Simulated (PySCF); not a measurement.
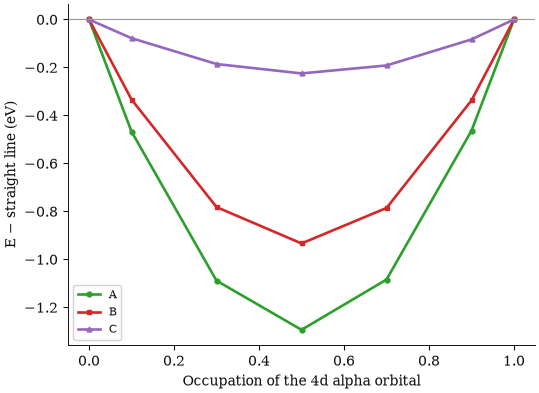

One 4d alpha orbital of Zr²⁺ ([Kr] 4d²) is emptied in steps. The plot gives the energy less the straight line between the integer ends. PySCF, jorge-DZP-DKH, spin-free X2C-1e, unrestricted single determinants, no spin-orbit coupling. The curves are BLYP, LC-wPBE and PBE0 in some order.

Question: Which curve is which method, and what does its shape mean?

Answer: A is BLYP: convex (delocalisation error), largest departure −1.3 eV, removal energy 22.58 eV; B is PBE0: convex (delocalisation error), largest departure −0.93 eV, removal energy 22.68 eV; C is LC-wPBE: convex (delocalisation error), largest departure −0.22 eV, removal energy 22.57 eV. The NIST semi-empirical removal energy is 23.17 eV. The exact energy is a straight line between whole electron numbers.

Cost: 3 timed runs behind this took 6.9 to 9.6 s of wall time each, on one thread of Arm Neoverse V1. The hosts were shared with other jobs, which can slow a run.
